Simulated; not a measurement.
# WSeS (model structure): what the settings do to the optical spectrum

Settings are changed, step by step, from a base run on WSeS (model structure). The cell was made here by substitution or stacking, whether or not such a phase is known.

Calculated with an electronic-structure code; DFT, PBE, plane-wave PAW, default files, scalar-relativistic, independent-particle optical response without local fields.

### Step 1. The starting structure

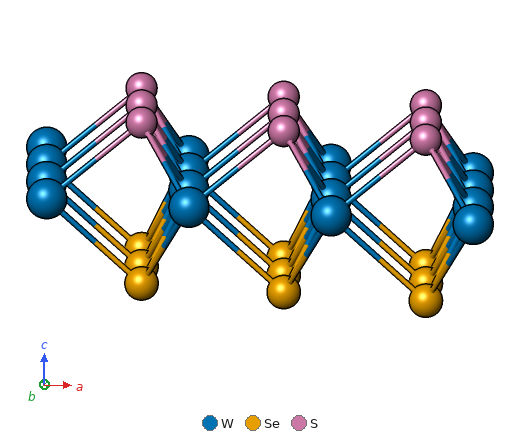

The cell as given, nearly edge on (tungsten blue, selenium orange, sulfur pink). 3×3×1 cells are drawn. Bonds to atoms that aren't drawn are left out. Some periodic images of atoms are drawn too.

The cell holds 3 atoms: 1 W, 1 Se and 1 S. Its edges and angles: a = 3.314 Å, b = 3.314 Å, c = 30.335 Å, α = 90.0°, β = 90.0°, γ = 120.0°. All Mo replaced by W in a single layer of MoSeS. Vacuum lies along c. The height across the vacuum is the one that the program set for its solve, not the one typed.

### Step 2. Relaxation

The structure was built or cut out here, so it is relaxed before any spectrum is computed.

This step: DFT, PBE, plane-wave PAW, default files, scalar-relativistic, relaxation.

The input, input.yaml:

```yaml
crystal:
  lattice:
    - [3.31430033, 0.0, 0.0]
    - [-1.65715017, 2.87026829, 0.0]
    - [0.0, 0.0, 19.20653151]
  atoms:
    - { symbol: W, position: [0.0, 0.0, 0.50454978] }
    - { symbol: Se, position: [0.66666667, 0.33333333, 0.41493916] }
    - { symbol: S, position: [0.66666667, 0.33333333, 0.58506084] }
  periodic: [true, true, false]
kpoints:
  mp_grid: { grid: [9, 9, 1] }
scf:
  occupations: { method: fermi_dirac, width: 0.05 }
hamiltonian:
  xc: pbe
  pseudopotentials: { kind: paw }
output:
  forces: true
  stress: true
relax:
  f_tol: 0.02
  max_steps: 50
  cell: {}
```

Launch:

```console
> dft run input.yaml --threads 4 --pin off --max-ram 8192MiB --backend cpu --events-out ev --progress --plain --runs-dir out
```

Numbers of over 12 decimals in the logs are rounded to 6 here.

Log:

```text
[...]
F+E_penalty+E_count = -16758.01820770 eV   max|allowed force component| = 9.311e-3 eV/Å   (the final SCF, on the basis selected at the relaxed cell)
  cell:  # Å, volume = 277.9893 Å³
    - [3.252950, 2.833315647015171e-9, 0]
    - [-1.626475, 2.817138, 0]
    - [0, 0, 30.334895]
  atoms:
    - { symbol: W, position: [0, 3.700743401629999e-17, 0.319462] }
    - { symbol: Se, position: [0.666667, 0.333333, 0.263016] }
    - { symbol: S, position: [0.666667, 0.333333, 0.370128] }
[key lines of the parts left out:]
SCF converged after 7 iterations
Free energy (F): -16758.018208 eV
Fermi energy:    -4.574192 eV
P = ½ c Tr σ = -0.0147 N/m
```

The job ended after 12 s (4 threads of Intel Xeon Platinum 8375C at 2.90GHz (Ice Lake), shared host; peak memory 0.64 GiB).

With the open boundary the program solves in a cell lengthened to 30.3 Å along the normal; volumes below are of that cell.

Step by step:

| step | energy less that of the first step (eV) | largest force component (eV/Å) | volume (Å³) |
| --- | --- | --- | --- |
| 1 | 0.0000 | 0.5399 | 288.57 |
| 2 | -0.0331 | 0.6632 | 275.59 |
| 3 | -0.0472 | 0.1228 | 276.87 |
| 4 | -0.0479 | 0.0320 | 278.63 |
| 5 | -0.0481 | 0.0093 | 277.99 |
| 6* | -0.0478 | 0.0093 | 277.99 |

Relaxation steps marked * repeat the geometry before them on a plane-wave basis chosen anew for their cell, so energy and pressure can jump there.

The run keeps the 6 symmetry operations that it works with, so distortions that break them were not tested.

```
cell as run  before  after  change
      a (Å)   3.314  3.253  -1.9 %
      b (Å)   3.314  3.253  -1.9 %
```

The relaxed structure:

```cif
data_structure
_symmetry_space_group_name_H-M 'P 1'
_symmetry_Int_Tables_number 1
_cell_length_a 3.2530
_cell_length_b 3.2530
_cell_length_c 30.3349
_cell_angle_alpha 90.000
_cell_angle_beta 90.000
_cell_angle_gamma 120.000
_cell_volume 277.99
loop_
_atom_site_label
_atom_site_type_symbol
_atom_site_fract_x
_atom_site_fract_y
_atom_site_fract_z
_atom_site_occupancy
W1 W 0.00000 0.00000 0.31946 1
Se2 Se 0.66667 0.33333 0.26302 1
S3 S 0.66667 0.33333 0.37013 1
```

The relaxation ends with a largest force component of 0.0093 eV/Å.

### Step 3. Spectrum

With the density converged, the vertical transitions are summed over the zone.

This step: DFT, PBE, plane-wave PAW, default files, scalar-relativistic, independent-particle optical response without local fields.

The input, input.yaml:

```yaml
crystal:
  lattice:
    - [3.252950446, 2.8e-09, 0.0]
    - [-1.6264752255, 2.8171377221, 0.0]
    - [0.0, 0.0, 30.3348948149]
  atoms:
    - { symbol: W, position: [0.0, 0.0, 0.3194617807] }
    - { symbol: Se, position: [0.6666666667, 0.3333333333, 0.2630160237] }
    - { symbol: S, position: [0.6666666667, 0.3333333333, 0.3701275345] }
  periodic: [true, true, false]
kpoints:
  mp_grid: { grid: [9, 9, 1] }
scf:
  occupations: { method: fixed }
hamiltonian:
  xc: pbe
  pseudopotentials: { kind: paw }
output:
  optics:
    e_range: [0, 12]
    de: 0.05
    sigma: 0.05
    nscf_kmesh: { grid: [18, 18, 1] }
    bands: { spectra_wanted_up_to: 12 }
```

Log:

```text
[...]
Crystal: 3 atoms, lattice volume = 277.989 Å³
Basis set: ecut = 420 eV, 5537 PW (Γ)
Bands: 22, of which v1, the nominal top of the filled ones, is band 18 counted from 1 (17 counted from 0)
[...]
k-points: 12 of 81 (time reversal used)
[...]
SCF 1 converged in 12 iterations: F = -16758.018182 eV  dr2 = 2.94e-12
[...]
SCF converged after 12 iterations
Free energy (F): -16758.018182 eV
[...]
Fermi energy:    -5.425240 eV
[...]
(head of the table of spectra)
# eps_inf(xx yy zz) = 3.960228 3.960228 2.560295
# eps_inf_bands = all
# eps_inf_summed_bands(xx yy zz) = 3.942271 3.942271 2.544177
# eps_inf_completed(xx yy zz) = 3.960228 3.960228 2.560295
# k_sum = mesh_cells
# eps2_relative_error = 0.0006
# eps_inf_relative_error = 0.0039
# f_sum_n_eff(xx yy zz) = 21.574621 21.574621 21.881610 of n_electrons = 36.000000
# f_sum_n_eff_momentum_only(xx yy zz) = 20.774875 20.774875 21.047409
# n_bands = 53
# n_bands_set_by = photon_energy
# valid_up_to_ev = 16.177836
# evaluated_top_ev = 95.600000
# all_electron_strengths = true
# band_completion = completed
# lanczos_steps = 8
# wanted_up_to_ev = 12.000000
# change_inside_cells = 0.0003 (estimated)
```

It took 40 s on 4 threads; peak memory 1.4 GiB; 2.5 min of CPU time.

Read-outs, printed or worked out from the files:

- static polarisability along x: 7.146 Å
- onset (0.5 % absorbance, or the direct gap if higher): 1.694 eV
- strongest absorbance peak: 3.047 eV
- peak absorbance: 24.38 %
- least direct gap on the mesh: 1.694 eV
- bands summed: 53
- spectra valid up to: 16.18 eV
- program's estimate of the k-sum error in Im epsilon: 0.06 %
- electrons in the f-sum: 21.57

The absorbance of the free sheet, E ∥ x or y has structure finer than the step of the table below, so its rows give means over 0.5 eV, whole bins alone (the curve runs from 0 to 12 eV). Peaks (eV: height): 2.55: 19.3, 3.05: 24.4, 3.50: 18.2, 4.05: 21.4, 5.40: 19.0, 6.40: 19.8, 7.05: 20.3.

Absorbance of the free sheet, E ∥ x or y against photon energy; means over each step:

| photon energy (eV) | absorbance of the free sheet, E ∥ x or y (%) |
| --- | --- |
| 1.0 | 0 |
| 1.5 | 0.518 |
| 2.0 | 4.30 |
| 2.5 | 11.7 |
| 3.0 | 17.2 |
| 3.5 | 14.6 |
| 4.0 | 18.6 |
| 4.5 | 16.5 |
| 5.0 | 13.7 |
| 5.5 | 16.6 |
| 6.0 | 14.8 |
| 6.5 | 16.4 |
| 7.0 | 14.9 |
| 7.5 | 8.47 |
| 8.0 | 10.5 |
| 8.5 | 9.08 |
| 9.0 | 10.0 |
| 9.5 | 11.5 |
| 10.0 | 12.2 |
| 10.5 | 13.1 |
| 11.0 | 13.8 |
| 11.5 | 11.7 |

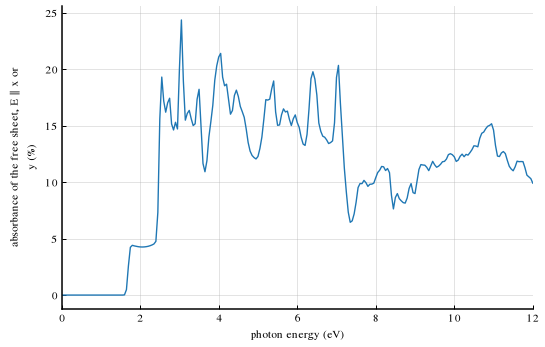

Absorbance of the free sheet, E ∥ x or y against photon energy.

### Step 4. Line width, 0.3 eV

The broadening is typed; it stands in for lifetimes and for the finite mesh, and it sets peak heights.

input.yaml: that of step 3 with these lines changed.

```diff
@@ -21,3 +21,3 @@
     de: 0.05
-    sigma: 0.05
+    sigma: 0.3
     nscf_kmesh: { grid: [18, 18, 1] }
```

Log:

```text
[...]
Crystal: 3 atoms, lattice volume = 277.989 Å³
Basis set: ecut = 420 eV, 5537 PW (Γ)
Bands: 22, of which v1, the nominal top of the filled ones, is band 18 counted from 1 (17 counted from 0)
[...]
k-points: 12 of 81 (time reversal used)
[...]
SCF 1 converged in 12 iterations: F = -16758.018182 eV  dr2 = 2.94e-12
[...]
SCF converged after 12 iterations
Free energy (F): -16758.018182 eV
[...]
Fermi energy:    -5.425240 eV
[...]
(head of the table of spectra)
# eps_inf(xx yy zz) = 3.972340 3.972340 2.562168
# eps_inf_bands = all
# eps_inf_summed_bands(xx yy zz) = 3.955785 3.955785 2.547273
# eps_inf_completed(xx yy zz) = 3.972340 3.972340 2.562168
# k_sum = mesh_cells
# eps2_relative_error = 0.0072
# eps_inf_relative_error = 0.0039
# f_sum_n_eff(xx yy zz) = 21.729500 21.729500 22.029631 of n_electrons = 36.000000
# f_sum_n_eff_momentum_only(xx yy zz) = 20.929223 20.929223 21.188099
# n_bands = 56
# n_bands_set_by = photon_energy
# valid_up_to_ev = 16.167634
# evaluated_top_ev = 98.550000
# all_electron_strengths = true
# band_completion = completed
# lanczos_steps = 7
# wanted_up_to_ev = 12.000000
# change_inside_cells = 0.0002 (estimated)
```

Wall time 31 s (4 threads); peak memory 1.3 GiB; 2 min of CPU time.

Numbers from this step:

* static polarisability along x: 7.175 Å
* strongest absorbance peak: 4.115 eV
* peak absorbance: 18.37 %
* bands summed: 56
* spectra valid up to: 16.17 eV
* program's estimate of the k-sum error in Im epsilon: 0.72 %
* electrons in the f-sum: 21.73

The absorbance of the free sheet has structure finer than the step of the table below, so its rows give means over 0.5 eV, whole bins alone (the curve runs from 0 to 12 eV). Peaks (eV: height): base run 2.55: 19.3, 3.05: 24.4, 3.50: 18.2, 4.05: 21.4, 5.40: 19.0, 6.40: 19.8, 7.05: 20.3; line width, 0.3 eV 4.10: 18.4, 5.45: 16.4, 10.85: 14.0.

The runs together. Table of absorbance of the free sheet by photon energy; means over each step:

```csv
photon energy (eV),base run (%),"line width, 0.3 eV (%)"
0.5,0,0
1.0,0,0.0100
1.5,0.518,0.940
2.0,4.30,4.19
2.5,11.7,11.4
3.0,17.2,17.0
3.5,14.6,15.8
4.0,18.6,17.6
4.5,16.5,16.5
5.0,13.7,14.6
5.5,16.6,16.2
6.0,14.8,15.5
6.5,16.4,15.9
7.0,14.9,14.1
7.5,8.47,9.79
8.0,10.5,10.2
8.5,9.08,9.43
9.0,10.0,9.97
9.5,11.5,11.5
10.0,12.2,12.2
10.5,13.1,13.2
11.0,13.8,13.5
11.5,11.7,11.8
```

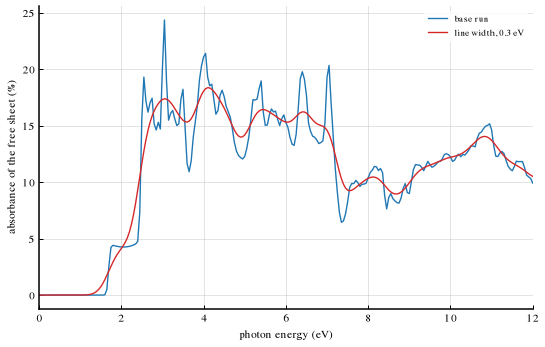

Absorbance of the free sheet, plotted against photon energy.

The static polarisability goes from 7.15 to 7.18 Å, the least direct gap stays at 1.69 eV, the onset stays at 1.69 eV and the strongest peak, at 3.05 eV before, now lies at 4.11 eV (another peak of like height takes the lead), in 79 % of the base run's time.

### Step 5. Biaxial strain, x -2.0 %, y -2.0 %

How does the response follow a deformation of the cell?

input.yaml: that of step 4 with these lines changed.

```diff
@@ -2,4 +2,4 @@
   lattice:
-    - [3.252950446, 2.8e-09, 0.0]
-    - [-1.6264752255, 2.8171377221, 0.0]
+    - [3.1878914371, 2.8e-09, 0.0]
+    - [-1.593945721, 2.7607949677, 0.0]
     - [0.0, 0.0, 30.3348948149]
@@ -11,3 +11,3 @@
 kpoints:
-  mp_grid: { grid: [9, 9, 1] }
+  mp_grid: { grid: [10, 10, 1] }
 scf:
@@ -21,3 +21,3 @@
     de: 0.05
-    sigma: 0.3
+    sigma: 0.05
     nscf_kmesh: { grid: [18, 18, 1] }
```

Log:

```text
[...]
Crystal: 3 atoms, lattice volume = 266.981 Å³
Basis set: ecut = 420 eV, 5249 PW (Γ)
Bands: 22, of which v1, the nominal top of the filled ones, is band 18 counted from 1 (17 counted from 0)
[...]
k-points: 14 of 100 (time reversal used)
[...]
SCF 1 converged in 12 iterations: F = -16757.969915 eV  dr2 = 2.62e-12
[...]
SCF converged after 12 iterations
Free energy (F): -16757.969915 eV
[...]
Fermi energy:    -5.514744 eV
[...]
(head of the table of spectra)
# eps_inf(xx yy zz) = 3.880732 3.880732 2.591169
# eps_inf_bands = all
# eps_inf_summed_bands(xx yy zz) = 3.862064 3.862064 2.574393
# eps_inf_completed(xx yy zz) = 3.880732 3.880732 2.591169
# k_sum = mesh_cells
# eps2_relative_error = 0.0006
# eps_inf_relative_error = 0.0039
# f_sum_n_eff(xx yy zz) = 21.600806 21.600806 21.911253 of n_electrons = 36.000000
# f_sum_n_eff_momentum_only(xx yy zz) = 20.781302 20.781302 21.050636
# n_bands = 51
# n_bands_set_by = photon_energy
# valid_up_to_ev = 15.619510
# evaluated_top_ev = 94.650000
# all_electron_strengths = true
# band_completion = completed
# lanczos_steps = 8
# wanted_up_to_ev = 12.000000
# change_inside_cells = 0.0004 (estimated)
```

Elapsed: 35 s, on 4 threads; peak memory 1.4 GiB.

This step gave:

```
static polarisability along x                         : 6.954 Å
onset (0.5 % absorbance, or the direct gap if higher) : 1.919 eV
strongest absorbance peak                             : 3.306 eV
peak absorbance                                       : 25.24 %
least direct gap on the mesh                          : 1.919 eV
bands summed                                          : 51
spectra valid up to                                   : 15.62 eV
program's estimate of the k-sum error in Im epsilon   : 0.06 %
electrons in the f-sum                                : 21.60
```

The atoms keep their fractional positions in the strained cell; they aren't relaxed.

The absorbance of the free sheet has structure finer than the step of the table below, so its rows give means over 0.5 eV, whole bins alone (the curve runs from 0 to 12 eV). Peaks (eV: height): base run 2.55: 19.3, 3.05: 24.4, 3.50: 18.2, 4.05: 21.4, 5.40: 19.0, 6.40: 19.8, 7.05: 20.3; biaxial strain, x -2.0 %, y -2.0 % 2.65: 20.1, 3.30: 25.2, 3.70: 18.2, 4.15: 22.6, 5.50: 20.6, 6.60: 18.8, 7.20: 18.0.

The runs together. Absorbance of the free sheet against photon energy; means over each step:

| photon energy (eV) | base run (%) | biaxial strain, x -2.0 %, y -2.0 % (%) |
| --- | --- | --- |
| 1.0 | 0 | 0 |
| 1.5 | 0.518 | 0 |
| 2.0 | 4.30 | 3.00 |
| 2.5 | 11.7 | 10.9 |
| 3.0 | 17.2 | 14.1 |
| 3.5 | 14.6 | 18.1 |
| 4.0 | 18.6 | 18.3 |
| 4.5 | 16.5 | 18.5 |
| 5.0 | 13.7 | 13.4 |
| 5.5 | 16.6 | 16.8 |
| 6.0 | 14.8 | 16.5 |
| 6.5 | 16.4 | 16.9 |
| 7.0 | 14.9 | 15.3 |
| 7.5 | 8.47 | 11.2 |
| 8.0 | 10.5 | 10.2 |
| 8.5 | 9.08 | 10.8 |
| 9.0 | 10.0 | 9.47 |
| 9.5 | 11.5 | 11.5 |
| 10.0 | 12.2 | 13.9 |
| 10.5 | 13.1 | 13.7 |
| 11.0 | 13.8 | 15.0 |
| 11.5 | 11.7 | 12.1 |

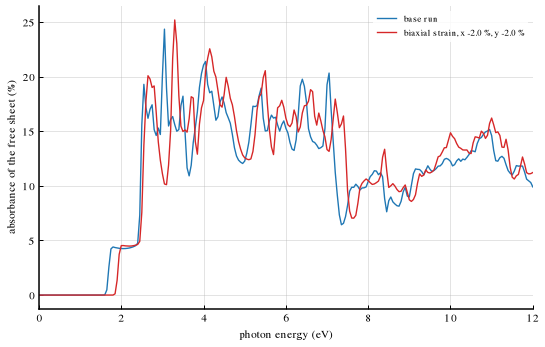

Absorbance of the free sheet, plotted against photon energy.

The static polarisability goes from 7.15 to 6.95 Å, the least direct gap goes from 1.69 to 1.92 eV, the onset goes from 1.69 to 1.92 eV and the strongest peak goes from 3.05 to 3.31 eV, at about the same cost.

### Step 6. Runs side by side

Times are for 4 threads of Intel Xeon Platinum 8375C at 2.90GHz (Ice Lake), shared host. The runs compared:

```csv
no.,run,strongest absorbance peak (eV),"onset (0.5 % absorbance, or the direct gap if higher) (eV)",static polarisability along x (Å),time,memory (GiB)
1,spectrum,3.047,1.694,7.146,40 s,1.4
2,"line width, 0.3 eV",4.115,1.694,7.175,31 s,1.3
3,"biaxial strain, x -2.0 %, y -2.0 %",3.306,1.919,6.954,35 s,1.4
```

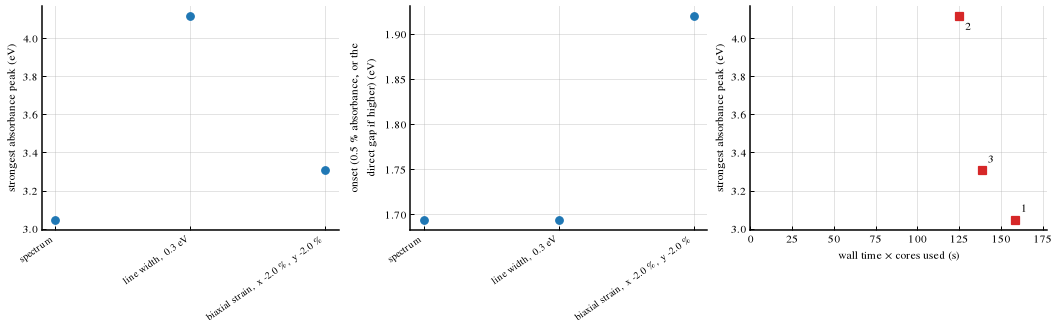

The series as plots; the last panel sets the first result against cost, with the runs numbered as in the table.

### Step 7. Outcome

- static polarisability along x: 7.15 Å
- onset (0.5 % absorbance, or the direct gap if higher): 1.69 eV
- strongest absorbance peak: 3.05 eV
- peak absorbance: 24.4 %

What this shows: The static polarisability moves most in “biaxial strain, x -2.0 %, y -2.0 %” (-3 %). It changes by under 1 % in “line width, 0.3 eV”. Lines 0.05 eV wide carry a tail of absorption under the direct gap, past the threshold already at 1.65 eV. Excitons and phonon-assisted transitions are missing, and so are local fields; PBE gaps are as a rule too small, which pulls the onset down and the polarisability up. In the base run ε includes the program's bounded estimate of what the bands above those summed add. Spin-orbit coupling is left out although heavy atoms are present. In the base run the cell is 30.3 Å high, and the in-plane polarisability is (ε − 1) times that height over 4π; a run in another cell uses its own height.

[Logs are printed without paths, hosts, clocks, repeated set-up lines and the standing remarks that a program may print on its own settings, such as how far it seeks lower states.]

[Hosts, paths, dates, database ids (printed as entryN), source tags and the programs' standing remarks are cut or masked in the printed files.]
